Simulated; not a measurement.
# CHGeP (triplet): PBE, r2SCAN, PBE0, B3LYP, wB97X-V over vertical spin and charge gaps and displaced geometries, cc-pVDZ

Aim: run CHGeP (triplet) with these functionals over vertical spin and charge gaps and displaced geometries, and hold them against the top wave-function level at the same points.

Computed with an electronic-structure code, Gaussian basis. Level: cc-pVDZ, all electrons in the functionals.

Plan: PBE, r2SCAN, PBE0, B3LYP, wB97X-V, at charge 0, triplet; charge 0, singlet; charge 0, quintet; charge 1, doublet; charge 1, quartet; displaced geometry v1; displaced geometry v2 (not every functional at every point).

24 further runs of the same task are left out: 1 for a known fault of the program, 8 that didn't finish, 15 set aside as unsound or not needed.

**1. The system**

The geometry is a PBE0/def2-TZVP stationary point (not a proven minimum). No spin-orbit coupling is included. The filled d shell of Ge may be among the frozen orbitals whatever the setting's name suggests; the logs give the count.

4 atoms, charge 0, spin multiplicity 3.

Atoms are counted from 1 here; the program's logs count them from 0.

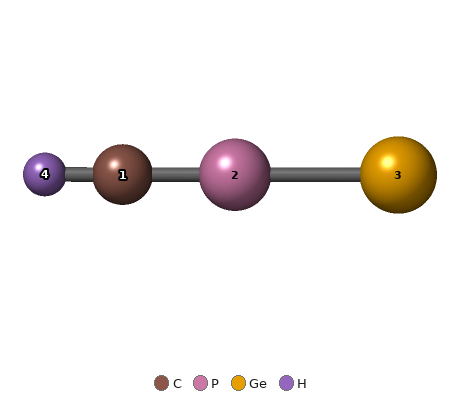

The structure; carbon brown, phosphorus pink, germanium amber, hydrogen purple; atoms are numbered from 1 in the order of the file.

No dispersion term is added; wB97X-V holds VV10 nonlocal correlation. B3LYP takes the VWN-RPA correlation.

The geometry shown and the zero of energy belong to the point charge 0, triplet. The yardstick, UCCSD(T), and other wave-function levels (R restricted, U unrestricted, valence and pair active spaces) come from earlier runs.

**2. PBE, charge 0, triplet**

File in.yaml:

```yaml
crystal:
  periodic: [false, false, false]
  atoms:
    - {symbol: C, position_ang: [0.000000, 0.000000, 1.069273]}
    - {symbol: P, position_ang: [0.000000, 0.000000, -0.479383]}
    - {symbol: Ge, position_ang: [0.000000, 0.000000, -2.729648]}
    - {symbol: H, position_ang: [0.000000, 0.000000, 2.139758]}
basis:
  gaussian: {orbitals: cc-pVDZ}
magnetization: {spin_polarized: true, initial_magnetization: 2}
hamiltonian: {xc: {name: PBE}}
output: {orbitals: {seedname: orbitals}}
```

Run with:

```bash
> dft run in.yaml --threads 1 --pin off --events-out ev --progress --plain --max-ram 2393MiB
```

Output, shortened:

```text
Functional definition: PBE
  name "PBE"
  cite "Perdew, Burke & Ernzerhof, Phys. Rev. Lett. 77, 3865 (1996) doi:10.1103/PhysRevLett.77.3865"
  parent pbe
[...]
698 factors; integrals over basis functions are off by at most 1.2e-3 eV
[...]
mean field -66841.90966122 eV, -2456.3948729761 hartree, gradient 2.5e-5 eV, S^2 2.022303; 0 other end points of the search recorded, 0 dependent functions left out
reference -66841.90969178 eV, -2456.3948740992 hartree; 28, 26 occupied and 36, 38 virtual orbitals, 698 factors
Total energy: -66841.90969178 eV, -2456.3948740992 hartree
```

Wall time 2.5 s (1 thread of Arm Neoverse V2, shared host).

From the report: ⟨S²⟩ of the determinant 2.022 (pure triplet: 2.00).

**3. PBE, charge 0, singlet**

in.yaml, as its differences from that of step 2:

```diff
@@ -9,3 +9,3 @@
   gaussian: {orbitals: cc-pVDZ}
-magnetization: {spin_polarized: true, initial_magnetization: 2}
+magnetization: {spin_polarized: true, initial_magnetization: 0}
 hamiltonian: {xc: {name: PBE}}
```

Same command.

Output, shortened:

```text
Functional definition: PBE
  name "PBE"
  cite "Perdew, Burke & Ernzerhof, Phys. Rev. Lett. 77, 3865 (1996) doi:10.1103/PhysRevLett.77.3865"
  parent pbe
[...]
698 factors; integrals over basis functions are off by at most 1.2e-3 eV
[...]
mean field -66841.67898565 eV, -2456.3863958052 hartree, gradient 5.0e-5 eV, S^2 1.008216; 7 other end points of the search recorded, 0 dependent functions left out
reference -66841.67901503 eV, -2456.3863968852 hartree; 27, 27 occupied and 37, 37 virtual orbitals, 698 factors
Total energy: -66841.67901503 eV, -2456.3863968852 hartree
```

Run time: 16 s. Hardware: 1 thread of Arm Neoverse V2, shared host.

From the report: ⟨S²⟩ of the determinant 1.008 (pure singlet: 0.00). The determinant is far from a pure spin state, so its energy mixes those of several spin states (harmless only where they are near-degenerate, as at dissociation).

From charge 0, triplet: +22.3 kJ/mol.

**4. PBE, charge 0, quintet**

in.yaml, as its differences from that of step 3:

```diff
@@ -9,3 +9,3 @@
   gaussian: {orbitals: cc-pVDZ}
-magnetization: {spin_polarized: true, initial_magnetization: 0}
+magnetization: {spin_polarized: true, initial_magnetization: 4}
 hamiltonian: {xc: {name: PBE}}
```

The command is unchanged.

Output, shortened:

```text
Functional definition: PBE
  name "PBE"
  cite "Perdew, Burke & Ernzerhof, Phys. Rev. Lett. 77, 3865 (1996) doi:10.1103/PhysRevLett.77.3865"
  parent pbe
[...]
698 factors; integrals over basis functions are off by at most 1.2e-3 eV
[...]
mean field -66837.35688714 eV, -2456.2275616148 hartree, gradient 1.4e-6 eV, S^2 6.016206; 14 other end points of the search recorded, 0 dependent functions left out
reference -66837.35691766 eV, -2456.2275627364 hartree; 29, 25 occupied and 35, 39 virtual orbitals, 698 factors
Total energy: -66837.35691766 eV, -2456.2275627364 hartree
```

Wall time 16 s (1 thread of Arm Neoverse V2, shared host).

From the report: ⟨S²⟩ of the determinant 6.016 (pure quintet: 6.00).

From charge 0, triplet: +439.3 kJ/mol.

**5. PBE, charge 1, doublet**

in.yaml, as its differences from that of step 4:

```diff
@@ -9,3 +9,4 @@
   gaussian: {orbitals: cc-pVDZ}
-magnetization: {spin_polarized: true, initial_magnetization: 4}
+total_charge: 1
+magnetization: {spin_polarized: true, initial_magnetization: 1}
 hamiltonian: {xc: {name: PBE}}
```

The command is unchanged.

Output, shortened:

```text
Functional definition: PBE
  name "PBE"
  cite "Perdew, Burke & Ernzerhof, Phys. Rev. Lett. 77, 3865 (1996) doi:10.1103/PhysRevLett.77.3865"
  parent pbe
[...]
698 factors; integrals over basis functions are off by at most 1.2e-3 eV
[...]
mean field -66834.16796378 eV, -2456.1103708427 hartree, gradient 6.1e-5 eV, S^2 0.759867; 4 other end points of the search recorded, 0 dependent functions left out
reference -66834.16799363 eV, -2456.1103719397 hartree; 27, 26 occupied and 37, 38 virtual orbitals, 698 factors
Total energy: -66834.16799363 eV, -2456.1103719397 hartree
```

Run time: 6.5 s. Hardware: 1 thread of Arm Neoverse V2, shared host.

From the report: ⟨S²⟩ of the determinant 0.760 (pure doublet: 0.75).

From charge 0, triplet: +747.0 kJ/mol.

**6. PBE, charge 1, quartet**

in.yaml, as its differences from that of step 5:

```diff
@@ -10,3 +10,3 @@
 total_charge: 1
-magnetization: {spin_polarized: true, initial_magnetization: 1}
+magnetization: {spin_polarized: true, initial_magnetization: 3}
 hamiltonian: {xc: {name: PBE}}
```

The command is unchanged.

Output, shortened:

```text
Functional definition: PBE
  name "PBE"
  cite "Perdew, Burke & Ernzerhof, Phys. Rev. Lett. 77, 3865 (1996) doi:10.1103/PhysRevLett.77.3865"
  parent pbe
[...]
698 factors; integrals over basis functions are off by at most 1.2e-3 eV
[...]
mean field -66831.91090187 eV, -2456.0274253477 hartree, gradient 6.5e-5 eV, S^2 3.763961; 5 other end points of the search recorded, 0 dependent functions left out
reference -66831.91093171 eV, -2456.0274264439 hartree; 28, 25 occupied and 36, 39 virtual orbitals, 698 factors
Total energy: -66831.91093171 eV, -2456.0274264439 hartree
```

Run time: 10 s. Hardware: 1 thread of Arm Neoverse V2, shared host.

From the report: ⟨S²⟩ of the determinant 3.764 (pure quartet: 3.75).

From charge 0, triplet: +964.7 kJ/mol.

**7. PBE, displaced geometry v1**

File in.yaml:

```yaml
crystal:
  periodic: [false, false, false]
  atoms:
    - {symbol: C, position_ang: [0.002337, -0.001845, 1.091494]}
    - {symbol: P, position_ang: [0.001504, -0.017987, -0.468315]}
    - {symbol: Ge, position_ang: [0.049468, 0.041323, -2.761193]}
    - {symbol: H, position_ang: [-0.053309, -0.021491, 2.138015]}
basis:
  gaussian: {orbitals: cc-pVDZ}
magnetization: {spin_polarized: true, initial_magnetization: 2}
hamiltonian: {xc: {name: PBE}}
output: {orbitals: {seedname: orbitals}}
```

The command is unchanged.

Output, shortened:

```text
Functional definition: PBE
  name "PBE"
  cite "Perdew, Burke & Ernzerhof, Phys. Rev. Lett. 77, 3865 (1996) doi:10.1103/PhysRevLett.77.3865"
  parent pbe
[...]
698 factors; integrals over basis functions are off by at most 1.2e-3 eV
[...]
mean field -66841.90860573 eV, -2456.3948341876 hartree, gradient 1.1e-5 eV, S^2 2.022552; 0 other end points of the search recorded, 0 dependent functions left out
reference -66841.90863633 eV, -2456.3948353123 hartree; 28, 26 occupied and 36, 38 virtual orbitals, 698 factors
Total energy: -66841.90863633 eV, -2456.3948353123 hartree
```

It took 2.5 s on 1 thread of Arm Neoverse V2, shared host.

From the report: ⟨S²⟩ of the determinant 2.023 (pure triplet: 2.00).

From charge 0, triplet: +0.1 kJ/mol.

**8. PBE, displaced geometry v2**

File in.yaml:

```yaml
crystal:
  periodic: [false, false, false]
  atoms:
    - {symbol: C, position_ang: [0.064568, 0.023749, 1.060114]}
    - {symbol: P, position_ang: [-0.100306, 0.032123, -0.476948]}
    - {symbol: Ge, position_ang: [-0.023685, -0.000301, -2.735393]}
    - {symbol: H, position_ang: [0.059423, -0.055571, 2.152227]}
basis:
  gaussian: {orbitals: cc-pVDZ}
magnetization: {spin_polarized: true, initial_magnetization: 2}
hamiltonian: {xc: {name: PBE}}
output: {orbitals: {seedname: orbitals}}
```

The command is unchanged.

Output, shortened:

```text
Functional definition: PBE
  name "PBE"
  cite "Perdew, Burke & Ernzerhof, Phys. Rev. Lett. 77, 3865 (1996) doi:10.1103/PhysRevLett.77.3865"
  parent pbe
[...]
698 factors; integrals over basis functions are off by at most 1.2e-3 eV
[...]
mean field -66841.90718747 eV, -2456.3947820675 hartree, gradient 1.2e-5 eV, S^2 2.021880; 0 other end points of the search recorded, 0 dependent functions left out
reference -66841.90721779 eV, -2456.3947831819 hartree; 28, 26 occupied and 36, 38 virtual orbitals, 698 factors
Total energy: -66841.90721779 eV, -2456.3947831819 hartree
```

Wall time 2.5 s (1 thread of Arm Neoverse V2, shared host).

From the report: ⟨S²⟩ of the determinant 2.022 (pure triplet: 2.00).

From charge 0, triplet: +0.2 kJ/mol.

**9. r2SCAN, charge 0, triplet**

File in.yaml:

```yaml
crystal:
  periodic: [false, false, false]
  atoms:
    - {symbol: C, position_ang: [0.000000, 0.000000, 1.069273]}
    - {symbol: P, position_ang: [0.000000, 0.000000, -0.479383]}
    - {symbol: Ge, position_ang: [0.000000, 0.000000, -2.729648]}
    - {symbol: H, position_ang: [0.000000, 0.000000, 2.139758]}
basis:
  gaussian: {orbitals: cc-pVDZ}
magnetization: {spin_polarized: true, initial_magnetization: 2}
hamiltonian: {xc: {name: r2SCAN}}
output: {forces: true}
```

Same command.

Output:

```text
Functional definition: r2SCAN
  name "r2SCAN"
  cite "Furness, Kaplan, Ning, Perdew & Sun, J. Phys. Chem. Lett. 11, 8208 (2020) doi:10.1021/acs.jpclett.0c02405"
  cite "Furness, Kaplan, Ning, Perdew & Sun, J. Phys. Chem. Lett. 11, 9248 (2020) doi:10.1021/acs.jpclett.0c03077"
  parent r2scan
  parameter k0 = 0.174
  parameter k1 = 0.065
  parameter a1 = 4.9479
  exchange = r2scan_x(k0 = k0, k1 = k1, a1 = a1)
  correlation = r2scan_c
698 factors; integrals over basis functions are off by at most 1.2e-3 eV
mean field evaluation 1: about -66842.2788 eV, gradient 4.4e1 eV
mean field evaluation 2: about -66731.0751 eV, gradient 1.1e2 eV
mean field evaluation 4: about -66851.5913 eV, gradient 1.9e1 eV
mean field evaluation 8: about -66854.3940 eV, gradient 2.0e-1 eV
mean field evaluation 16: about -66854.3949 eV, gradient 1.8e-4 eV
mean field -66854.39490667 eV, -2456.8536972838 hartree, gradient 3.2e-5 eV, S^2 2.066228; 0 other end points of the search recorded, 0 dependent functions left out
the calculation of the forces begins
reference -66854.39491614 eV, -2456.8536976316 hartree; 28, 26 occupied and 36, 38 virtual orbitals, 698 factors
Total energy: -66854.39491614 eV, -2456.8536976316 hartree
Atom 0 at     0.000000     0.000000     1.069273 Å, force     0.000000     0.000000     1.037526 eV/Å
Atom 1 at     0.000000     0.000000    -0.479383 Å, force     0.000000     0.000000    -1.344821 eV/Å
Atom 2 at     0.000000     0.000000    -2.729648 Å, force     0.000000    -0.000000    -0.086781 eV/Å
Atom 3 at     0.000000     0.000000     2.139758 Å, force    -0.000000    -0.000000     0.394076 eV/Å
Dipole moment:    -0.000000    -0.000000     0.112230 e Å
```

Run time: 7.5 s. Hardware: 1 thread of Arm Neoverse V2, shared host.

From the report: ⟨S²⟩ of the determinant 2.066 (pure triplet: 2.00).

**10. r2SCAN, charge 0, singlet**

in.yaml, as its differences from that of step 9:

```diff
@@ -9,4 +9,3 @@
   gaussian: {orbitals: cc-pVDZ}
-magnetization: {spin_polarized: true, initial_magnetization: 2}
+magnetization: {spin_polarized: true, initial_magnetization: 0}
 hamiltonian: {xc: {name: r2SCAN}}
-output: {forces: true}
```

The command is unchanged.

Output, shortened:

```text
Functional definition: r2SCAN
  name "r2SCAN"
  cite "Furness, Kaplan, Ning, Perdew & Sun, J. Phys. Chem. Lett. 11, 8208 (2020) doi:10.1021/acs.jpclett.0c02405"
  cite "Furness, Kaplan, Ning, Perdew & Sun, J. Phys. Chem. Lett. 11, 9248 (2020) doi:10.1021/acs.jpclett.0c03077"
  parent r2scan
[...]
698 factors; integrals over basis functions are off by at most 1.2e-3 eV
[...]
mean field -66854.16771641 eV, -2456.8453481957 hartree, gradient 1.4e-5 eV, S^2 1.030049; 7 other end points of the search recorded, 0 dependent functions left out
reference -66854.16772574 eV, -2456.8453485386 hartree; 27, 27 occupied and 37, 37 virtual orbitals, 698 factors
Total energy: -66854.16772574 eV, -2456.8453485386 hartree
```

Run time: 34 s. Hardware: 1 thread of Arm Neoverse V2, shared host.

From the report: ⟨S²⟩ of the determinant 1.030 (pure singlet: 0.00). The determinant is far from a pure spin state, so its energy mixes those of several spin states (harmless only where they are near-degenerate, as at dissociation).

From charge 0, triplet: +21.9 kJ/mol.

**11. r2SCAN, charge 0, quintet**

in.yaml, as its differences from that of step 10:

```diff
@@ -9,3 +9,4 @@
   gaussian: {orbitals: cc-pVDZ}
-magnetization: {spin_polarized: true, initial_magnetization: 0}
+magnetization: {spin_polarized: true, initial_magnetization: 4}
 hamiltonian: {xc: {name: r2SCAN}}
+output: {forces: true}
```

Launched as before.

Output:

```text
Functional definition: r2SCAN
  name "r2SCAN"
  cite "Furness, Kaplan, Ning, Perdew & Sun, J. Phys. Chem. Lett. 11, 8208 (2020) doi:10.1021/acs.jpclett.0c02405"
  cite "Furness, Kaplan, Ning, Perdew & Sun, J. Phys. Chem. Lett. 11, 9248 (2020) doi:10.1021/acs.jpclett.0c03077"
  parent r2scan
  parameter k0 = 0.174
  parameter k1 = 0.065
  parameter a1 = 4.9479
  exchange = r2scan_x(k0 = k0, k1 = k1, a1 = a1)
  correlation = r2scan_c
698 factors; integrals over basis functions are off by at most 1.2e-3 eV
mean field evaluation 1: about -66834.0809 eV, gradient 4.8e1 eV
mean field evaluation 2: about -66685.0635 eV, gradient 1.2e2 eV
mean field evaluation 4: about -66848.4469 eV, gradient 1.0e1 eV
mean field evaluation 8: about -66850.0399 eV, gradient 3.0e-1 eV
mean field evaluation 16: about -66850.0413 eV, gradient 1.3e-3 eV
mean field evaluation 32: about -66834.0809 eV, gradient 4.8e1 eV
mean field evaluation 64: about -66849.5070 eV, gradient 5.3e-4 eV
mean field evaluation 96: about -66849.5092 eV, gradient 1.6e-4 eV
mean field evaluation 128: about -66848.6452 eV, gradient 7.2e-1 eV
mean field -66850.04126664 eV, -2456.6937039636 hartree, gradient 1.9e-5 eV, S^2 6.043156; 14 other end points of the search recorded, 0 dependent functions left out
the calculation of the forces begins
reference -66850.04127624 eV, -2456.6937043163 hartree; 29, 25 occupied and 35, 39 virtual orbitals, 698 factors
Total energy: -66850.04127624 eV, -2456.6937043163 hartree
Atom 0 at     0.000000     0.000000     1.069273 Å, force     0.000000     0.000000     7.577601 eV/Å
Atom 1 at     0.000000     0.000000    -0.479383 Å, force    -0.000000     0.000000    -5.680607 eV/Å
Atom 2 at     0.000000     0.000000    -2.729648 Å, force     0.000000    -0.000000    -2.237258 eV/Å
Atom 3 at     0.000000     0.000000     2.139758 Å, force    -0.000000    -0.000000     0.340264 eV/Å
Dipole moment:    -0.000000    -0.000000     0.424269 e Å
```

It took 62 s on 1 thread of Arm Neoverse V2, shared host.

From the report: ⟨S²⟩ of the determinant 6.043 (pure quintet: 6.00).

From charge 0, triplet: +420.1 kJ/mol.

**12. r2SCAN, charge 1, doublet**

in.yaml, as its differences from that of step 11:

```diff
@@ -9,3 +9,4 @@
   gaussian: {orbitals: cc-pVDZ}
-magnetization: {spin_polarized: true, initial_magnetization: 4}
+total_charge: 1
+magnetization: {spin_polarized: true, initial_magnetization: 1}
 hamiltonian: {xc: {name: r2SCAN}}
```

The command is unchanged.

Output:

```text
Functional definition: r2SCAN
  name "r2SCAN"
  cite "Furness, Kaplan, Ning, Perdew & Sun, J. Phys. Chem. Lett. 11, 8208 (2020) doi:10.1021/acs.jpclett.0c02405"
  cite "Furness, Kaplan, Ning, Perdew & Sun, J. Phys. Chem. Lett. 11, 9248 (2020) doi:10.1021/acs.jpclett.0c03077"
  parent r2scan
  parameter k0 = 0.174
  parameter k1 = 0.065
  parameter a1 = 4.9479
  exchange = r2scan_x(k0 = k0, k1 = k1, a1 = a1)
  correlation = r2scan_c
698 factors; integrals over basis functions are off by at most 1.2e-3 eV
mean field evaluation 1: about -66822.5578 eV, gradient 5.9e1 eV
mean field evaluation 2: about -66582.0292 eV, gradient 1.3e2 eV
mean field evaluation 4: about -66842.9669 eV, gradient 2.0e1 eV
mean field evaluation 8: about -66846.4139 eV, gradient 3.2e-1 eV
mean field evaluation 16: about -66846.4194 eV, gradient 1.4e-2 eV
mean field evaluation 32: about -66846.4194 eV, gradient 1.1e-5 eV
mean field -66846.41940167 eV, -2456.5606028810 hartree, gradient 4.9e-6 eV, S^2 0.783658; 3 other end points of the search recorded, 0 dependent functions left out
the calculation of the forces begins
reference -66846.41941138 eV, -2456.5606032377 hartree; 27, 26 occupied and 37, 38 virtual orbitals, 698 factors
Total energy: -66846.41941138 eV, -2456.5606032377 hartree
Atom 0 at     0.000000     0.000000     1.069273 Å, force     0.000000     0.000000     0.371656 eV/Å
Atom 1 at     0.000000     0.000000    -0.479383 Å, force     0.000000     0.000000     0.078559 eV/Å
Atom 2 at     0.000000     0.000000    -2.729648 Å, force     0.000000    -0.000000    -1.122784 eV/Å
Atom 3 at     0.000000     0.000000     2.139758 Å, force    -0.000000    -0.000000     0.672568 eV/Å
Dipole moment:    -0.000000    -0.000000     0.286573 e Å
```

Wall time 12 s (1 thread of Arm Neoverse V2, shared host).

From the report: ⟨S²⟩ of the determinant 0.784 (pure doublet: 0.75).

From charge 0, triplet: +769.5 kJ/mol.

**13. r2SCAN, charge 1, quartet**

in.yaml, as its differences from that of step 12:

```diff
@@ -10,4 +10,3 @@
 total_charge: 1
-magnetization: {spin_polarized: true, initial_magnetization: 1}
+magnetization: {spin_polarized: true, initial_magnetization: 3}
 hamiltonian: {xc: {name: r2SCAN}}
-output: {forces: true}
```

The command is unchanged.

Output, shortened:

```text
Functional definition: r2SCAN
  name "r2SCAN"
  cite "Furness, Kaplan, Ning, Perdew & Sun, J. Phys. Chem. Lett. 11, 8208 (2020) doi:10.1021/acs.jpclett.0c02405"
  cite "Furness, Kaplan, Ning, Perdew & Sun, J. Phys. Chem. Lett. 11, 9248 (2020) doi:10.1021/acs.jpclett.0c03077"
  parent r2scan
[...]
698 factors; integrals over basis functions are off by at most 1.2e-3 eV
[...]
mean field -66844.37664262 eV, -2456.4855328705 hartree, gradient 4.1e-5 eV, S^2 3.786277; 5 other end points of the search recorded, 0 dependent functions left out
reference -66844.37665253 eV, -2456.4855332346 hartree; 28, 25 occupied and 36, 39 virtual orbitals, 698 factors
Total energy: -66844.37665253 eV, -2456.4855332346 hartree
```

Wall time 21 s (1 thread of Arm Neoverse V2, shared host).

From the report: ⟨S²⟩ of the determinant 3.786 (pure quartet: 3.75).

From charge 0, triplet: +966.6 kJ/mol.

**14. r2SCAN, displaced geometry v1**

File in.yaml:

```yaml
crystal:
  periodic: [false, false, false]
  atoms:
    - {symbol: C, position_ang: [0.002337, -0.001845, 1.091494]}
    - {symbol: P, position_ang: [0.001504, -0.017987, -0.468315]}
    - {symbol: Ge, position_ang: [0.049468, 0.041323, -2.761193]}
    - {symbol: H, position_ang: [-0.053309, -0.021491, 2.138015]}
basis:
  gaussian: {orbitals: cc-pVDZ}
magnetization: {spin_polarized: true, initial_magnetization: 2}
hamiltonian: {xc: {name: r2SCAN}}
```

The command is unchanged.

Output, shortened:

```text
Functional definition: r2SCAN
  name "r2SCAN"
  cite "Furness, Kaplan, Ning, Perdew & Sun, J. Phys. Chem. Lett. 11, 8208 (2020) doi:10.1021/acs.jpclett.0c02405"
  cite "Furness, Kaplan, Ning, Perdew & Sun, J. Phys. Chem. Lett. 11, 9248 (2020) doi:10.1021/acs.jpclett.0c03077"
  parent r2scan
[...]
698 factors; integrals over basis functions are off by at most 1.2e-3 eV
[...]
mean field -66854.38111684 eV, -2456.8531905167 hartree, gradient 4.6e-5 eV, S^2 2.068196; 0 other end points of the search recorded, 0 dependent functions left out
reference -66854.38112632 eV, -2456.8531908652 hartree; 28, 26 occupied and 36, 38 virtual orbitals, 698 factors
Total energy: -66854.38112632 eV, -2456.8531908652 hartree
```

Run time: 6 s. Hardware: 1 thread of Arm Neoverse V2, shared host.

From the report: ⟨S²⟩ of the determinant 2.068 (pure triplet: 2.00).

From charge 0, triplet: +1.3 kJ/mol.

(Continued in part 2 of 3.)
